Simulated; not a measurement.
Field-gradient calculation, with input and output: MgMn2Fe2P4O16 (part 1 of 3)

- system: MgMn2Fe2P4O16 (25 atoms in the cell)
- method: DFT, PBE, plane-wave PAW, default files, scalar-relativistic, spin-polarised

The structure derives from a Materials Project entry. It belongs to a series of runs on one base structure; here: denser k-mesh and wider smearing, since the run found no gap. Figures and captions count atoms from 1; the log counts them from 0 in places.

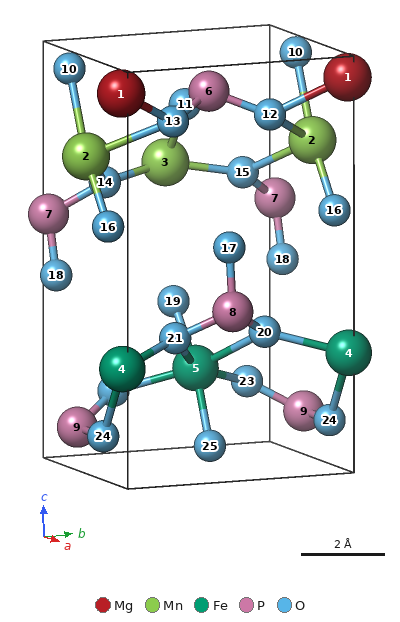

**Figure 1.** The input geometry (ball-and-stick view of the cell of the calculation, seen slightly off an axis; atoms are numbered from 1 in the order of the input). An atom can appear more than once, as a periodic image.

## Input
```yaml
crystal:
  lattice:
    - [5.06842816, 0.0, 0.0]
    - [0.0, 5.9873400148, 0.0]
    - [-0.0056039439, 0.0, 10.222432944]
  atoms:
    - { symbol: Mg, position: [0.924081, 0.0, 0.943741] }
    - { symbol: Mn, position: [0.507238, 0.0, 0.761576], spin: 5.0 }
    - { symbol: Mn, position: [0.105763, 0.5, 0.697622], spin: 5.0 }
    - { symbol: Fe, position: [0.937674, 0.0, 0.283287], spin: 5.0 }
    - { symbol: Fe, position: [0.462425, 0.5, 0.230688], spin: 5.0 }
    - { symbol: P, position: [0.622571, 0.5, 0.907126] }
    - { symbol: P, position: [0.062521, 0.0, 0.589383] }
    - { symbol: P, position: [0.905249, 0.5, 0.399075] }
    - { symbol: P, position: [0.404149, 0.0, 0.103805] }
    - { symbol: O, position: [0.310488, 0.0, 0.957302] }
    - { symbol: O, position: [0.336611, 0.5, 0.854353] }
    - { symbol: O, position: [0.771208, 0.714489, 0.854051] }
    - { symbol: O, position: [0.771208, 0.285511, 0.854051] }
    - { symbol: O, position: [0.205492, 0.195496, 0.669385] }
    - { symbol: O, position: [0.205492, 0.804504, 0.669385] }
    - { symbol: O, position: [0.768905, 0.0, 0.612667] }
    - { symbol: O, position: [0.864163, 0.5, 0.550008] }
    - { symbol: O, position: [0.15309, 0.0, 0.449602] }
    - { symbol: O, position: [0.201441, 0.5, 0.371324] }
    - { symbol: O, position: [0.752774, 0.69788, 0.33171] }
    - { symbol: O, position: [0.752774, 0.30212, 0.33171] }
    - { symbol: O, position: [0.28155, 0.205186, 0.17395] }
    - { symbol: O, position: [0.28155, 0.794814, 0.17395] }
    - { symbol: O, position: [0.709803, 0.0, 0.104764] }
    - { symbol: O, position: [0.633083, 0.5, 0.056734] }
magnetization:
  spin_polarized: true
kpoints:
  mp_grid: { grid: [7, 6, 4] }
scf:
  occupations: { method: fermi_dirac, width: 0.05 }
hamiltonian:
  xc: pbe
  pseudopotentials: { kind: paw }
output:
  forces: true
  stress: true
  populations: true
  efg:
    quadrupole_moments_barn: { Mg: 0.1994, Mn: 0.33, Fe: 0.16, O: -0.02558 }
    contact_densities: true
  write_density: true
  write_potential: true
  elf: true
  volumetric_format: npy
```

Run on 2 threads of Arm Neoverse N1, 54 GiB of memory available, shared host.

Command:
```bash
dft run input.yaml --threads 2 --pin off --max-ram 5120MiB --backend cpu --events-out ev --progress --plain --runs-dir out
```

## What the program printed
```
Warning: where an SCF of this run starts from atoms to list the orders of its open shells, Fe (sites 3, 4, from 0) starts with 4.00 μB on its 3d shell, in the place of the 5.00 μB that the deck gives it: its open shells can hold no more by Hund's first rule. To start from spheres of the given moment, type scf.initial_density.shell_occupations: []
Engine: dft, aarch64-unknown-linux-gnu
Pseudopotentials: kind: paw
Pseudopotential: Mg, paw, valence charge 10, recommended cutoff 420 eV (normal), Mg.paw
Pseudopotential: Mn, paw, valence charge 15, recommended cutoff 420 eV (normal), Mn.paw
Pseudopotential: Fe, paw, valence charge 16, recommended cutoff 420 eV (normal), Fe.paw
Pseudopotential: P, paw, valence charge 5, recommended cutoff 420 eV (normal), P.paw
Pseudopotential: O, paw, valence charge 6, recommended cutoff 420 eV (normal), O.paw
Functional definition: PBE
  parameter kappa = 0.804
  parameter beta = 0.06672455060314922
  exchange = pbe_x(kappa = kappa, mu = beta*pi^2/3)
  correlation = pbe_c(beta = beta)
Crystal: 25 atoms, lattice volume = 310.214 Å³
Basis set: ecut = 420 eV, 6063 PW (Γ), exchange–correlation on 72×90×144 points (8 copies of the dense FFT grid, shifted against one another)
Bands: 129, of which v1, the nominal top of the filled ones, is band 94 counted from 1 (93 counted from 0)
Symmetry: 2 space group operations
Space group: Pm (ITA 6), of the structure as read, at distance tolerance 6.8e-5 Å
Magnetic group: BNS 6.18 (UNI 25), of the structure as read, at distance tolerance 6.8e-5 Å
k-points: 60 of 168 (time reversal used)
Non-local potential: Mg, projectors of the file, l = 0: 3, l = 1: 2, l = 2: 1
Non-local potential: Mn, projectors of the file, l = 0: 3, l = 1: 2, l = 2: 3, l = 3: 1
Non-local potential: Fe, projectors of the file, l = 0: 3, l = 1: 2, l = 2: 3, l = 3: 1
Non-local potential: P, projectors of the file, l = 0: 2, l = 1: 2, l = 2: 2
Non-local potential: O, projectors of the file, l = 0: 2, l = 1: 2, l = 2: 1
PAW form: soft (Blöchl's): semilocal exchange-correlation on the pseudo side does not see the compensation charge
PAW one-centre angular grid: Mg, 110 points (default); XC on 64 Gauss nodes
PAW one-centre angular grid: Mn, 590 points (default); XC on 64 Gauss nodes
PAW one-centre angular grid: Fe, 590 points (default); XC on 64 Gauss nodes
PAW one-centre angular grid: P, 110 points (default); XC on 64 Gauss nodes
PAW one-centre angular grid: O, 110 points (default); XC on 64 Gauss nodes
Initial density: superposition of atomic densities (chi_scale 0.1, normalization cell, long waves kept (reshape's long-wave potential 0.80 eV rms))
Starting moments: Σ|m| = 20 μB on 4 of 25 sites
Initial wavefunctions: pseudopotential atomic-orbital guess
Functional: x = pbe(κ = 0.804, μ = 0.2195149727645171), c = pbe(β = 0.06672455060314922)
SCF iter   1: F=—  HF=-30804.432402 eV  |F-HF|=—  |Δ(HF+E_count)|=         —  Δρ=9.71e-2 (↑7.46e-2 ↓9.71e-2)  dr2=1.15e2  dr2_m=1.52e0  M=16.516 μB ∫|m|=16.575 μB  β_m=0.30  ethr=3.10e-3  ⟨swp⟩=6.2  Hψ=65590  notcnv=0  defer=1323
Mixer restart at iter 1: flushing history
preconditioner: auto → Kerker (q_TF=auto, 2.510 Å⁻¹)  [metal: Δε(μ)=0.003 eV  Ē_g=13.756 eV  σ=0.050 eV  W_gap=0.01  n_scr=80 (ndim 8)  ℏωp=25.6 eV  f_vac=0.081  D(μ)=20.19/eV (n_scr^D=204)]
spin=Collinear: Kerker preconditioning applied to the charge; magnetization (m = ρ↑ − ρ↓) channel mixes plain (no charge-response kernel on spin).
SCF iter   2: F=—  HF=-30798.044014 eV  |F-HF|=—  |Δ(HF+E_count)|=    6.39e0  Δρ=4.53e-2 (↑4.53e-2 ↓3.69e-2)  dr2=2.48e1  dr2_m=1.32e0  M=18.927 μB ∫|m|=18.940 μB  β_m=0.37  ethr=3.10e-3  ⟨swp⟩=3.3  Hψ=32255  notcnv=0  defer=2645
SCF iter   3: F=—  HF=-30794.551184 eV  |F-HF|=—  |Δ(HF+E_count)|=    3.49e0  Δρ=2.25e-2 (↑2.25e-2 ↓2.19e-2)  dr2=9.18e0  dr2_m=3.72e-1  M=18.863 μB ∫|m|=18.888 μB  β_m=0.48  ethr=3.10e-3  ⟨swp⟩=2.5  Hψ=26590  notcnv=0  defer=2699
SCF iter   4: F=—  HF=-30793.013466 eV  |F-HF|=—  |Δ(HF+E_count)|=    1.54e0  Δρ=9.03e-3 (↑8.39e-3 ↓9.03e-3)  dr2=2.73e0  dr2_m=2.14e-2  M=18.842 μB ∫|m|=18.893 μB  β_m=0.60  ethr=3.10e-3  ⟨swp⟩=3.8  Hψ=26643  notcnv=0  defer=2698
SCF iter   5: F=—  HF=-30792.883686 eV  |F-HF|=—  |Δ(HF+E_count)|=   1.30e-1  Δρ=8.18e-3 (↑8.18e-3 ↓7.21e-3)  dr2=9.87e-1  dr2_m=6.00e-2  M=18.441 μB ∫|m|=18.525 μB  β_m=0.66  ethr=1.45e-3  ⟨swp⟩=2.8  Hψ=20499  notcnv=0  defer=2677
SCF iter   6: F=—  HF=-30792.906805 eV  |F-HF|=—  |Δ(HF+E_count)|=   2.31e-2  Δρ=4.53e-3 (↑4.53e-3 ↓3.07e-3)  dr2=5.80e-1  dr2_m=1.38e-2  M=18.510 μB ∫|m|=18.588 μB  β_m=0.65  ethr=5.25e-4  ⟨swp⟩=2.9  Hψ=28476  notcnv=0  defer=2677
SCF iter   7: F=—  HF=-30792.854606 eV  |F-HF|=—  |Δ(HF+E_count)|=   5.22e-2  Δρ=3.18e-3 (↑2.43e-3 ↓3.18e-3)  dr2=2.39e-1  dr2_m=5.64e-3  M=18.302 μB ∫|m|=18.395 μB  β_m=0.70  ethr=3.08e-4  ⟨swp⟩=2.4  Hψ=19575  notcnv=0  defer=2687
SCF iter   8: F=—  HF=-30792.836797 eV  |F-HF|=—  |Δ(HF+E_count)|=         —  Δρ=2.59e-3 (↑2.59e-3 ↓2.38e-3)  dr2=1.42e-1  dr2_m=4.74e-3  M=18.301 μB ∫|m|=18.394 μB  β_m=0.70  ethr=1.27e-4  ⟨swp⟩=2.5  Hψ=18106  notcnv=0  defer=2687
SCF iter   9: F=—  HF=-30792.831696 eV  |F-HF|=—  |Δ(HF+E_count)|=   5.10e-3  Δρ=1.84e-3 (↑1.84e-3 ↓1.82e-3)  dr2=8.70e-2  dr2_m=3.06e-3  M=18.293 μB ∫|m|=18.386 μB  β_m=0.77  ethr=7.57e-5  ⟨swp⟩=2.5  Hψ=17539  notcnv=0  defer=2687
SCF iter  10: F=—  HF=-30792.826572 eV  |F-HF|=—  |Δ(HF+E_count)|=   5.12e-3  Δρ=1.23e-3 (↑1.23e-3 ↓9.33e-4)  dr2=2.88e-2  dr2_m=1.31e-3  M=18.254 μB ∫|m|=18.350 μB  β_m=0.79  ethr=4.63e-5  ⟨swp⟩=2.0  Hψ=18581  notcnv=0  defer=2686
SCF iter  11: F=—  HF=-30792.824678 eV  |F-HF|=—  |Δ(HF+E_count)|=   1.89e-3  Δρ=9.64e-4 (↑9.64e-4 ↓3.79e-4)  dr2=6.25e-3  dr2_m=5.49e-4  M=18.204 μB ∫|m|=18.304 μB  β_m=0.77  ethr=1.53e-5  ⟨swp⟩=2.2  Hψ=28256  notcnv=0  defer=2678
SCF iter  12: F=—  HF=-30792.824679 eV  |F-HF|=—  |Δ(HF+E_count)|=   8.32e-7  Δρ=6.11e-4 (↑2.85e-4 ↓6.11e-4)  dr2=3.47e-3  dr2_m=1.76e-4  M=18.195 μB ∫|m|=18.295 μB  β_m=0.89  ethr=3.32e-6  ⟨swp⟩=2.1  Hψ=27559  notcnv=0  defer=2676
SCF iter  13: F=—  HF=-30792.824941 eV  |F-HF|=—  |Δ(HF+E_count)|=   2.62e-4  Δρ=4.42e-4 (↑4.42e-4 ↓3.86e-4)  dr2=2.19e-3  dr2_m=1.36e-4  M=18.183 μB ∫|m|=18.285 μB  β_m=0.74  ethr=1.85e-6  ⟨swp⟩=2.2  Hψ=27064  notcnv=0  defer=2676
SCF iter  14: F=—  HF=-30792.824776 eV  |F-HF|=—  |Δ(HF+E_count)|=   1.66e-4  Δρ=1.68e-4 (↑1.13e-4 ↓1.68e-4)  dr2=6.87e-4  dr2_m=8.93e-6  M=18.192 μB ∫|m|=18.293 μB  β_m=0.79  ethr=1.16e-6  ⟨swp⟩=2.1  Hψ=27101  notcnv=0  defer=2676
SCF iter  15: F=—  HF=-30792.824744 eV  |F-HF|=—  |Δ(HF+E_count)|=   3.17e-5  Δρ=1.63e-4 (↑1.33e-4 ↓1.63e-4)  dr2=4.43e-4  dr2_m=2.14e-5  M=18.193 μB ∫|m|=18.294 μB  β_m=0.90  ethr=3.65e-7  ⟨swp⟩=2.2  Hψ=26903  notcnv=0  defer=2676
SCF iter  16: F=—  HF=-30792.824733 eV  |F-HF|=—  |Δ(HF+E_count)|=   1.13e-5  Δρ=1.24e-4 (↑1.02e-4 ↓1.24e-4)  dr2=2.51e-4  dr2_m=7.39e-6  M=18.190 μB ∫|m|=18.292 μB  β_m=0.79  ethr=2.36e-7  ⟨swp⟩=2.2  Hψ=21573  notcnv=0  defer=2676
SCF iter  17: F=—  HF=-30792.824704 eV  |F-HF|=—  |Δ(HF+E_count)|=   2.86e-5  Δρ=5.58e-5 (↑5.58e-5 ↓5.26e-5)  dr2=7.17e-5  dr2_m=2.58e-6  M=18.194 μB ∫|m|=18.295 μB  β_m=0.78  ethr=1.34e-7  ⟨swp⟩=2.3  Hψ=26176  notcnv=0  defer=2676
SCF iter  18: F=—  HF=-30792.824590 eV  |F-HF|=—  |Δ(HF+E_count)|=   1.14e-4  Δρ=7.08e-5 (↑6.84e-5 ↓7.08e-5)  dr2=6.93e-5  dr2_m=5.03e-6  M=18.191 μB ∫|m|=18.292 μB  β_m=0.78  ethr=3.82e-8  ⟨swp⟩=2.0  Hψ=26112  notcnv=0  defer=2676
SCF iter  19: F=—  HF=-30792.824588 eV  |F-HF|=—  |Δ(HF+E_count)|=   1.43e-6  Δρ=4.29e-5 (↑3.42e-5 ↓4.29e-5)  dr2=3.19e-5  dr2_m=1.35e-6  M=18.192 μB ∫|m|=18.293 μB  β_m=0.82  ethr=3.68e-8  ⟨swp⟩=2.0  Hψ=17194  notcnv=0  defer=2676
SCF iter  20: F=—  HF=-30792.824587 eV  |F-HF|=—  |Δ(HF+E_count)|=   1.06e-6  Δρ=2.72e-5 (↑2.72e-5 ↓2.69e-5)  dr2=1.18e-5  dr2_m=7.10e-7  M=18.193 μB ∫|m|=18.294 μB  β_m=0.77  ethr=1.70e-8  ⟨swp⟩=2.0  Hψ=17430  notcnv=0  defer=2676
SCF iter  21: F=—  HF=-30792.824586 eV  |F-HF|=—  |Δ(HF+E_count)|=   1.14e-6  Δρ=1.71e-5 (↑1.71e-5 ↓8.28e-6)  dr2=2.17e-6  dr2_m=1.47e-7  M=18.194 μB ∫|m|=18.295 μB  β_m=0.74  ethr=6.28e-9  ⟨swp⟩=2.0  Hψ=25711  notcnv=0  defer=2676
SCF iter  22: F=—  HF=-30822.259906 eV  |F-HF|=—  |Δ(HF+E_count)|=         —  Δρ=2.67e-1 (↑2.67e-1 ↓2.56e-1)  dr2=2.49e-1  dr2_m=1.94e2  M=0.000 μB ∫|m|=17.945 μB  β_m=1.00  ethr=1.16e-9  ⟨swp⟩=2.7  Hψ=27358  notcnv=0  defer=2676
Mixer restart at iter 22: flushing history
SCF iter  23: F=—  HF=-30793.473511 eV  |F-HF|=—  |Δ(HF+E_count)|=    2.88e1  Δρ=2.53e-2 (↑7.48e-3 ↓2.53e-2)  dr2=2.30e0  dr2_m=3.01e-1  M=0.000 μB ∫|m|=17.728 μB  β_m=0.74  ethr=2.66e-5  ⟨swp⟩=7.4  Hψ=55892  notcnv=0  defer=2710
SCF iter  24: F=—  HF=-30793.137591 eV  |F-HF|=—  |Δ(HF+E_count)|=   3.36e-1  Δρ=2.52e-2 (↑2.52e-2 ↓8.47e-3)  dr2=2.38e0  dr2_m=3.14e-1  M=0.000 μB ∫|m|=18.557 μB  β_m=0.59  ethr=2.66e-5  ⟨swp⟩=4.6  Hψ=44545  notcnv=0  defer=2806
SCF iter  25: F=—  HF=-30792.869549 eV  |F-HF|=—  |Δ(HF+E_count)|=   2.68e-1  Δρ=4.45e-3 (↑4.45e-3 ↓4.32e-3)  dr2=1.09e-2  dr2_m=5.09e-2  M=0.000 μB ∫|m|=18.109 μB  β_m=0.74  ethr=2.66e-5  ⟨swp⟩=4.5  Hψ=35164  notcnv=0  defer=2851
SCF iter  26: F=—  HF=-30792.879842 eV  |F-HF|=—  |Δ(HF+E_count)|=   1.03e-2  Δρ=3.86e-3 (↑3.86e-3 ↓1.31e-3)  dr2=4.94e-2  dr2_m=1.41e-2  M=0.000 μB ∫|m|=18.207 μB  β_m=0.68  ethr=5.79e-6  ⟨swp⟩=3.0  Hψ=29729  notcnv=0  defer=2843
SCF iter  27: F=—  HF=-30792.873996 eV  |F-HF|=—  |Δ(HF+E_count)|=   5.85e-3  Δρ=4.56e-4 (↑4.56e-4 ↓4.29e-4)  dr2=9.88e-3  dr2_m=7.63e-5  M=0.000 μB ∫|m|=18.178 μB  β_m=0.71  ethr=5.79e-6  ⟨swp⟩=2.3  Hψ=28150  notcnv=0  defer=2843
SCF iter  28: F=—  HF=-30792.873125 eV  |F-HF|=—  |Δ(HF+E_count)|=   8.72e-4  Δρ=3.24e-4 (↑3.24e-4 ↓2.69e-4)  dr2=3.27e-3  dr2_m=4.91e-5  M=0.000 μB ∫|m|=18.161 μB  β_m=0.66  ethr=5.26e-6  ⟨swp⟩=2.0  Hψ=17896  notcnv=0  defer=2843
SCF iter  29: F=—  HF=-30792.872959 eV  |F-HF|=—  |Δ(HF+E_count)|=   1.66e-4  Δρ=3.17e-4 (↑3.17e-4 ↓1.58e-4)  dr2=9.57e-4  dr2_m=6.04e-5  M=0.000 μB ∫|m|=18.145 μB  β_m=0.80  ethr=1.74e-6  ⟨swp⟩=2.4  Hψ=23071  notcnv=0  defer=2843
SCF iter  30: F=—  HF=-30792.873009 eV  |F-HF|=—  |Δ(HF+E_count)|=   4.99e-5  Δρ=3.60e-4 (↑3.60e-4 ↓1.15e-4)  dr2=6.60e-4  dr2_m=6.23e-5  M=0.000 μB ∫|m|=18.138 μB  β_m=0.70  ethr=5.09e-7  ⟨swp⟩=2.2  Hψ=26965  notcnv=0  defer=2826
SCF iter  31: F=—  HF=-30792.872926 eV  |F-HF|=—  |Δ(HF+E_count)|=   8.30e-5  Δρ=1.28e-4 (↑1.28e-4 ↓6.31e-5)  dr2=2.07e-4  dr2_m=8.92e-6  M=0.000 μB ∫|m|=18.140 μB  β_m=0.72  ethr=3.51e-7  ⟨swp⟩=2.0  Hψ=27366  notcnv=0  defer=2826
SCF iter  32: F=—  HF=-30792.872923 eV  |F-HF|=—  |Δ(HF+E_count)|=   2.89e-6  Δρ=1.67e-4 (↑1.67e-4 ↓4.57e-5)  dr2=2.05e-4  dr2_m=1.72e-5  M=0.000 μB ∫|m|=18.141 μB  β_m=0.86  ethr=1.10e-7  ⟨swp⟩=2.0  Hψ=16760  notcnv=0  defer=2826
SCF iter  33: F=—  HF=-30792.872931 eV  |F-HF|=—  |Δ(HF+E_count)|=   7.87e-6  Δρ=7.31e-5 (↑7.31e-5 ↓4.92e-5)  dr2=4.08e-5  dr2_m=1.99e-6  M=0.000 μB ∫|m|=18.135 μB  β_m=0.73  ethr=1.09e-7  ⟨swp⟩=2.0  Hψ=26010  notcnv=0  defer=2826
SCF iter  34: F=—  HF=-30792.872922 eV  |F-HF|=—  |Δ(HF+E_count)|=   8.83e-6  Δρ=2.59e-5 (↑2.59e-5 ↓1.21e-5)  dr2=4.95e-6  dr2_m=4.19e-7  M=0.000 μB ∫|m|=18.136 μB  β_m=0.86  ethr=2.17e-8  ⟨swp⟩=2.5  Hψ=26570  notcnv=0  defer=2826
SCF iter  35: F=—  HF=-30792.872923 eV  |F-HF|=—  |Δ(HF+E_count)|=   1.17e-6  Δρ=1.57e-5 (↑1.57e-5 ↓7.94e-6)  dr2=2.32e-6  dr2_m=8.98e-8  M=0.000 μB ∫|m|=18.135 μB  β_m=0.93  ethr=2.63e-9  ⟨swp⟩=2.3  Hψ=25373  notcnv=0  defer=2826
SCF iter  36: F=—  HF=-30792.872924 eV  |F-HF|=—  |Δ(HF+E_count)|=   6.92e-7  Δρ=8.95e-6 (↑8.95e-6 ↓4.98e-6)  dr2=5.47e-7  dr2_m=3.62e-8  M=0.000 μB ∫|m|=18.136 μB  β_m=0.88  ethr=1.24e-9  ⟨swp⟩=2.0  Hψ=26546  notcnv=0  defer=2826
SCF iter  37: F=—  HF=-30792.872924 eV  |F-HF|=—  |Δ(HF+E_count)|=   4.67e-8  Δρ=6.16e-6 (↑6.16e-6 ↓2.41e-6)  dr2=2.47e-7  dr2_m=2.12e-8  M=0.000 μB ∫|m|=18.136 μB  β_m=0.93  ethr=2.91e-10  ⟨swp⟩=2.0  Hψ=25588  notcnv=0  defer=2826
SCF iter  38: F=—  HF=-30792.872924 eV  |F-HF|=—  |Δ(HF+E_count)|=   3.12e-8  Δρ=4.22e-6 (↑4.22e-6 ↓2.38e-6)  dr2=1.48e-7  dr2_m=7.33e-9  M=0.000 μB ∫|m|=18.136 μB  β_m=0.86  ethr=1.32e-10  ⟨swp⟩=2.0  Hψ=27054  notcnv=0  defer=2826
SCF iter  39: F=—  HF=-30792.872924 eV  |F-HF|=—  |Δ(HF+E_count)|=   1.02e-8  Δρ=1.81e-6 (↑1.81e-6 ↓9.45e-7)  dr2=4.32e-8  dr2_m=2.29e-9  M=0.000 μB ∫|m|=18.136 μB  β_m=0.93  ethr=7.85e-11  ⟨swp⟩=2.1  Hψ=26204  notcnv=0  defer=2826
SCF iter  40: F=—  HF=-30792.872924 eV  |F-HF|=—  |Δ(HF+E_count)|=   7.21e-9  Δρ=6.25e-6 (↑6.25e-6 ↓7.92e-7)  dr2=1.84e-7  dr2_m=2.59e-8  M=0.000 μB ∫|m|=18.136 μB  β_m=0.97  ethr=2.30e-11  ⟨swp⟩=2.1  Hψ=26579  notcnv=0  defer=2826
SCF iter  41: F=—  HF=-30792.872924 eV  |F-HF|=—  |Δ(HF+E_count)|=   4.55e-9  Δρ=2.34e-6 (↑2.34e-6 ↓5.15e-7)  dr2=2.44e-8  dr2_m=3.36e-9  M=0.000 μB ∫|m|=18.136 μB  β_m=0.81  ethr=2.30e-11  ⟨swp⟩=2.1  Hψ=26688  notcnv=0  defer=2826
SCF iter  42: F=—  HF=-30792.872924 eV  |F-HF|=—  |Δ(HF+E_count)|=   1.84e-9  Δρ=1.38e-6 (↑1.38e-6 ↓4.01e-7)  dr2=1.05e-8  dr2_m=1.01e-9  M=0.000 μB ∫|m|=18.136 μB  β_m=0.71  ethr=1.30e-11  ⟨swp⟩=2.2  Hψ=22653  notcnv=0  defer=2826
SCF iter  43: F=-30792.872924 eV  HF=-30792.872924 eV  |F-HF|=2.17e-8  |Δ(HF+E_count)|=  3.35e-10  Δρ=2.87e-6 (↑2.87e-6 ↓2.64e-7)  dr2=2.76e-8  dr2_m=6.06e-9  M=0.000 μB ∫|m|=18.136 μB  ethr=5.61e-12  ⟨swp⟩=25.0  Hψ=137257  notcnv=0
SCF 1 converged in 43 iterations: F = -30792.872924 eV  dr2 = 2.76e-8
  greatest PAW one-centre occupation: 1.004 electrons in one spin orbital (limit 2), on the Fe atom at site 3 (counted from 0), in its partial waves of l = 1
```
